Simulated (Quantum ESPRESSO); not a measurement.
# SrFe2As2: which magnetic order is lowest

Wanted: the moments of SrFe2As2 and the energy of each order that was tried.

Main program and level: Quantum ESPRESSO 7.5; PBEsol; plane waves with GBRV 1.5 PBEsol potentials, no spin-orbit coupling.

**What experiment says.**

“Magnetic and lattice coupling in single-crystal SrFe2As2: A neutron scattering study” (2010, arxiv:1003.1571) quotes from earlier work for SrFe2As2, orthorhombic (low temperature) (single crystal from earlier study): moment (ordered AFM moment per Fe from neutron diffraction) 0.94 μB [literature value from another crystal with transition at 220 K; measurement temperature …].

### 1. Starting point

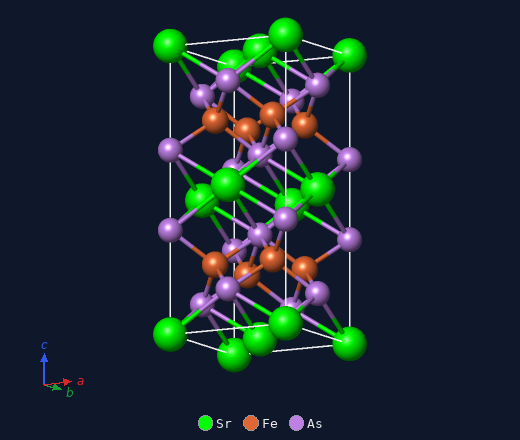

Start, viewed from a free direction; strontium green, iron orange, arsenic purple. This picture shows the conventional cell, with its axes. Some periodic images of atoms are drawn too.

Structure file:

```cif
data_structure
_symmetry_space_group_name_H-M 'Fmmm'
_symmetry_Int_Tables_number 69
_cell_length_a 5.5175
_cell_length_b 5.5783
_cell_length_c 12.2965
_cell_angle_alpha 90.000
_cell_angle_beta 90.000
_cell_angle_gamma 90.000
_cell_volume 378.47
loop_
_atom_site_label
_atom_site_type_symbol
_atom_site_symmetry_multiplicity
_atom_site_Wyckoff_symbol
_atom_site_fract_x
_atom_site_fract_y
_atom_site_fract_z
_atom_site_occupancy
Sr1 Sr 4 a 0.00000 0.00000 0.00000 1
Fe1 Fe 8 f 0.75000 0.25000 0.25000 1
As1 As 8 i 0.00000 0.00000 0.36120 1
```

The cell comes from the Crystallography Open Database.

### 2. Run 1, typed as ferro ++

The signs are those of the starting moments on the seeded atoms, the atoms that are given a moment.

The input, pw.in:

```
&CONTROL
  calculation = 'scf'
  prefix = 'pwscf'
  outdir = './tmp'
  pseudo_dir = './pseudo'
  disk_io = 'nowf'
/
&SYSTEM
  ibrav = 0
  celldm(1) = 8
  nat = 5
  ntyp = 3
  ecutwfc = 40
  ecutrho = 280
  nbnd = 38
  occupations = 'smearing'
  smearing = 'fd'
  degauss = 0.00734986
  nspin = 2
  starting_magnetization(1) = 0
  starting_magnetization(2) = 0.175
  starting_magnetization(3) = 0
/
&ELECTRONS
  conv_thr = 1d-08
  electron_maxstep = 150
  mixing_beta = 0.3
/
ATOMIC_SPECIES
Sr     87.6200 sr_pbesol_v1.uspp.F.UPF
Fe     55.8450 fe_pbesol_v1.5.uspp.F.UPF
As     74.9216 as_pbesol_v1.uspp.F.UPF
CELL_PARAMETERS alat
   0.0000000000000    0.6588412025625    1.4523135807163
   0.6516602432889    0.0000000000000    1.4523135807163
   0.6516602432889    0.6588412025625    0.0000000000000
ATOMIC_POSITIONS crystal
Sr      0.0000000000    0.0000000000    0.0000000000
Fe      0.7500000000    0.7500000000    0.7500000000
Fe      0.2500000000    0.2500000000    0.2500000000
As      0.3612000000    0.3612000000    0.6388000000
As      0.6388000000    0.6388000000    0.3612000000
K_POINTS automatic
10 10 10 0 0 0
```

Launch:

```
OMP_NUM_THREADS=1 mpirun -n 4 pw.x -nk 4 -in pw.in > pw.out
```

Output:

```text
Program PWSCF v.7.5 starts
     [... lines left out ...]
     number of atoms/cell      =            5
     [... lines left out ...]
     number of electrons       =        52.00
     number of Kohn-Sham states=           38
     kinetic-energy cutoff     =      40.0000  Ry
     charge density cutoff     =     280.0000  Ry
     scf convergence threshold =      1.0E-08
     [... lines left out ...]
      8 Sym. Ops., with inversion, found
     [... lines left out ...]
     number of k points=   171  Fermi-Dirac smearing, width (Ry)=  0.0073
     [... lines left out ...]
     iteration # 42     ecut=    40.00 Ry     beta= 0.30
     [... lines left out ...]
[key lines of the parts left out:]
total energy              =    -650.59745931 Ry
total magnetization       =     3.57 Bohr mag/cell
```

Elapsed: 17 min, on 4 MPI ranks of Intel Xeon at 2.70GHz, shared host; peak memory 1.1 GiB.

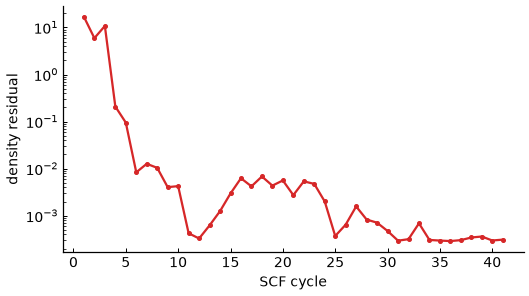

Residual by cycle in this run.

The run was cut off at its time limit.

After 41 cycles the residual stands at 3.1e-4.

### 3. Start 2: antiferro q=(1/2,0,1/2) +−−+

This order needs a doubled cell of 10 atoms. The wavevector q is in fractions of the reciprocal vectors of the crystal's primitive cell, as the cells of these inputs are built from it; moments change sign between cells as cos(2π q·R).

The input, pw.in:

```
&CONTROL
  calculation = 'scf'
  prefix = 'pwscf'
  outdir = './tmp'
  pseudo_dir = './pseudo'
  disk_io = 'nowf'
/
&SYSTEM
  ibrav = 0
  celldm(1) = 8
  nat = 10
  ntyp = 4
  ecutwfc = 40
  ecutrho = 280
  nbnd = 67
  occupations = 'smearing'
  smearing = 'fd'
  degauss = 0.00734986
  nspin = 2
  starting_magnetization(1) = 0
  starting_magnetization(2) = 0.175
  starting_magnetization(3) = -0.175
  starting_magnetization(4) = 0
/
&ELECTRONS
  conv_thr = 2d-08
  electron_maxstep = 150
  mixing_beta = 0.3
/
ATOMIC_SPECIES
Sr     87.6200 sr_pbesol_v1.uspp.F.UPF
Fe1    55.8450 fe_pbesol_v1.5.uspp.F.UPF
Fe2    55.8450 fe_pbesol_v1.5.uspp.F.UPF
As     74.9216 as_pbesol_v1.uspp.F.UPF
CELL_PARAMETERS alat
   0.0000000000000    1.3176824051250    2.9046271614326
   0.6516602432889    0.0000000000000    1.4523135807163
   0.6516602432889    1.3176824051250    1.4523135807163
ATOMIC_POSITIONS crystal
Sr      0.0000000000    0.0000000000    0.0000000000
Sr      0.5000000000    0.0000000000    0.0000000000
Fe1     0.0000000000    0.7500000000    0.7500000000
Fe2     0.5000000000    0.7500000000    0.7500000000
Fe2     0.0000000000    0.2500000000    0.2500000000
Fe1     0.5000000000    0.2500000000    0.2500000000
As      0.8612000000    0.3612000000    0.6388000000
As      0.3612000000    0.3612000000    0.6388000000
As      0.1388000000    0.6388000000    0.3612000000
As      0.6388000000    0.6388000000    0.3612000000
K_POINTS automatic
5 10 10 0 0 0
```

Output:

```text
[banner, memory and clock lines left out]
Program PWSCF v.7.5 starts

     Message from routine setup:
     using ibrav=0 with symmetry is DISCOURAGED, use correct ibrav instead

     bravais-lattice index     =            0
     lattice parameter (alat)  =       8.0000  a.u.
     unit-cell volume          =    1277.0042 (a.u.)^3
     number of atoms/cell      =           10
     number of atomic types    =            4
     number of electrons       =       104.00
     number of Kohn-Sham states=           67
     kinetic-energy cutoff     =      40.0000  Ry
     charge density cutoff     =     280.0000  Ry
     scf convergence threshold =      2.0E-08
     mixing beta               =       0.3000
     number of iterations used =            8  plain     mixing
     Exchange-correlation= SLA  PW   PSX  PSC
                           (   1   4  10   8   0   0   0)

     celldm(1)=   8.000000  celldm(2)=   0.000000  celldm(3)=   0.000000
     celldm(4)=   0.000000  celldm(5)=   0.000000  celldm(6)=   0.000000

     crystal axes: (cart. coord. in units of alat)
               a(1) = (   0.000000   1.317682   2.904627 )
               a(2) = (   0.651660   0.000000   1.452314 )
               a(3) = (   0.651660   1.317682   1.452314 )

     reciprocal axes: (cart. coord. in units 2 pi/alat)
               b(1) = ( -0.767271 -0.000000  0.344278 )
               b(2) = (  0.767271 -0.758908  0.344278 )
               b(3) = (  0.767271  0.758908 -0.344278 )

     PseudoPot. # 1 for Sr read from file:
     sr_pbesol_v1.uspp.F.UPF
     Pseudo is Ultrasoft + core correction, Zval = 10.0

     PseudoPot. # 2 for Fe read from file:
     fe_pbesol_v1.5.uspp.F.UPF
     Pseudo is Ultrasoft + core correction, Zval = 16.0

     PseudoPot. # 3 for Fe read from file:
     fe_pbesol_v1.5.uspp.F.UPF
     Pseudo is Ultrasoft + core correction, Zval = 16.0

     PseudoPot. # 4 for As read from file:
     as_pbesol_v1.uspp.F.UPF
     Pseudo is Ultrasoft + core correction, Zval =  5.0

     atomic species   valence    mass     pseudopotential
     Sr               10.00    87.62000     Sr( 1.00)
     Fe1              16.00    55.84500     Fe( 1.00)
     Fe2              16.00    55.84500     Fe( 1.00)
     As                5.00    74.92160     As( 1.00)

     Starting magnetic structure
     atomic species   magnetization
     Sr              0.000
     Fe1             0.175
     Fe2            -0.175
     As              0.000

      8 Sym. Ops., with inversion, found ( 4 have fractional translation)

   Cartesian axes

     site n.     atom                  positions (alat units)
         1        Sr     tau(   1) = (   0.0000000   0.0000000   0.0000000  )
         2        Sr     tau(   2) = (   0.0000000   0.6588412   1.4523136  )
         3        Fe1    tau(   3) = (   0.9774904   0.9882618   2.1784704  )
         4        Fe2    tau(   4) = (   0.9774904   1.6471030   3.6307840  )
         5        Fe2    tau(   5) = (   0.3258301   0.3294206   0.7261568  )
         6        Fe1    tau(   6) = (   0.3258301   0.9882618   2.1784704  )
         7        As     tau(   7) = (   0.6516602   1.9765236   3.9537785  )
         8        As     tau(   8) = (   0.6516602   1.3176824   2.5014649  )
         9        As     tau(   9) = (   0.6516602   0.6588412   1.8554758  )
        10        As     tau(  10) = (   0.6516602   1.3176824   3.3077894  )

     number of k points=    93  Fermi-Dirac smearing, width (Ry)=  0.0073
                       cart. coord. in units 2pi/alat
        k(    1) = (   0.0000000   0.0000000   0.0000000), wk =   0.0020000
        k(    2) = (   0.0767271   0.0758908  -0.0344278), wk =   0.0160000
        k(    3) = (   0.1534542   0.1517816  -0.0688557), wk =   0.0160000
        k(    4) = (   0.2301813   0.2276725  -0.1032835), wk =   0.0160000
        k(    5) = (   0.3069084   0.3035633  -0.1377113), wk =   0.0160000
        [... 88 further k-points ...]

     Dense  grid:   100991 G-vectors     FFT dimensions: ( 144,  72,  90)

     Smooth grid:    43657 G-vectors     FFT dimensions: ( 108,  54,  72)

     Check: negative core charge=   -0.000016
     Generating pointlists ...
     new r_m :   0.3161 (alat units)  2.5288 (a.u.) for type    1
     new r_m :   0.2330 (alat units)  1.8639 (a.u.) for type    2
     new r_m :   0.2330 (alat units)  1.8639 (a.u.) for type    3
     new r_m :   0.2330 (alat units)  1.8639 (a.u.) for type    4

     Initial potential from superposition of free atoms

     starting charge      99.9375, renormalised to     104.0000

     negative rho (up, down):  6.670E-02 6.670E-02
     Starting wfcs are   94 randomized atomic wfcs

     Self-consistent Calculation

     iteration #  1     ecut=    40.00 Ry     beta= 0.30
     Davidson diagonalization with overlap
     ethr =  1.00E-02,  avg # of iterations =  2.2

     negative rho (up, down):  6.523E-02 6.523E-02

     total energy              =   -1301.04294538 Ry
     estimated scf accuracy    <       2.45217856 Ry

     total magnetization       =    -0.00 Bohr mag/cell
     absolute magnetization    =     8.50 Bohr mag/cell

     iteration #  2     ecut=    40.00 Ry     beta= 0.30
     Davidson diagonalization with overlap
     ethr =  2.36E-03,  avg # of iterations =  2.0

     negative rho (up, down):  6.498E-02 6.498E-02

     total energy              =   -1301.03176494 Ry
     estimated scf accuracy    <       1.01122011 Ry

     total magnetization       =     0.00 Bohr mag/cell
     absolute magnetization    =     9.88 Bohr mag/cell

     [... further iterations left out ...]

     iteration # 17     ecut=    40.00 Ry     beta= 0.30
     Davidson diagonalization with overlap
     ethr =  8.58E-11,  avg # of iterations =  2.1

     negative rho (up, down):  6.619E-02 6.619E-02

     total energy              =   -1301.24544250 Ry
     estimated scf accuracy    <       0.00000004 Ry

     total magnetization       =    -0.00 Bohr mag/cell
     absolute magnetization    =     9.01 Bohr mag/cell

     iteration # 18     ecut=    40.00 Ry     beta= 0.30
     Davidson diagonalization with overlap
     ethr =  3.68E-11,  avg # of iterations =  2.0

     negative rho (up, down):  6.619E-02 6.619E-02

     Magnetic moment per site  (integrated on atomic sphere of radius R)
     atom   1 (R=0.316)  charge=  8.2343  magn=  0.0000
     atom   2 (R=0.316)  charge=  8.2343  magn=  0.0000
     atom   3 (R=0.233)  charge= 14.2279  magn=  1.9991
     atom   4 (R=0.233)  charge= 14.2279  magn= -1.9991
     atom   5 (R=0.233)  charge= 14.2279  magn= -1.9991
     atom   6 (R=0.233)  charge= 14.2279  magn=  1.9991
     atom   7 (R=0.233)  charge=  2.6080  magn=  0.0000
     atom   8 (R=0.233)  charge=  2.6080  magn=  0.0000
     atom   9 (R=0.233)  charge=  2.6080  magn=  0.0000
     atom  10 (R=0.233)  charge=  2.6080  magn=  0.0000

     End of self-consistent calculation

     Number of k-points >= 100: set verbosity='high' to print the bands.

     the Fermi energy is    10.9599 ev

!    total energy              =   -1301.24544250 Ry
     estimated scf accuracy    <          1.9E-09 Ry
     smearing contrib. (-TS)   =      -0.01375047 Ry
     internal energy E=F+TS    =   -1301.23169204 Ry

     The total energy is F=E-TS. E is the sum of the following terms:
     one-electron contribution =    -909.43668371 Ry
     hartree contribution      =     496.15486877 Ry
     xc contribution           =    -277.53936604 Ry
     ewald contribution        =    -610.41051105 Ry

     total magnetization       =    -0.00 Bohr mag/cell
     absolute magnetization    =     9.01 Bohr mag/cell

     convergence has been achieved in  18 iterations
```

Elapsed: 30 min, on 4 MPI ranks; peak memory 2.5 GiB; 2 h of CPU time.

Spin moment in the atom's sphere by atom:

```tsv
atom	spin moment in the atom's sphere (μB)
Sr1	0.00
Sr2	0.00
Fe3	2.00
Fe4	-2.00
Fe5	-2.00
Fe6	2.00
As7	0.00
As8	0.00
As9	0.00
As10	0.00
```

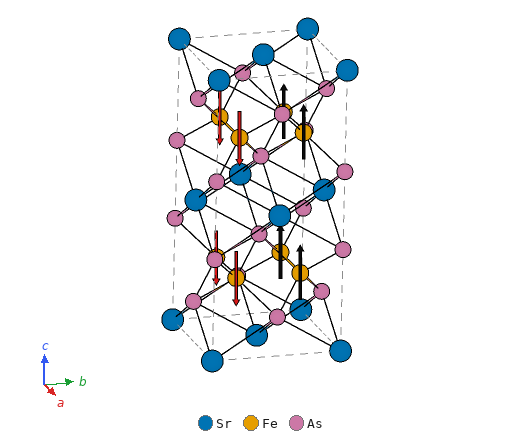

Spin moment in the atom's sphere as arrows, the longest 2.00 μB. Up and down stand for the sign. Arrows give size and sign along the axis of quantisation, drawn up and down the page. The two directions have two colours. Some periodic images of atoms are drawn too.

Read from the output:

```yaml
smearing_term_ts: 0.1871 eV
net_moment: 0 μB
integrated_m: 9.014 μB
final_state: antiferromagnetic
```

[end of part 1 of 2]

[Logs and program files are shortened in this print: banners, set-up blocks, solver, clock and traceback lines can be left out without a mark of their own.]

[Logs are printed without paths, hosts, clocks, repeated set-up lines and the standing remarks that a program may print on its own settings, such as how far it seeks lower states.]

[Hosts, paths, dates, database ids (printed as entryN), source tags and the programs' standing remarks are cut or masked in the printed files.]

[Where a cell is said to come from a database of computed structures, the database is the Materials Project.]
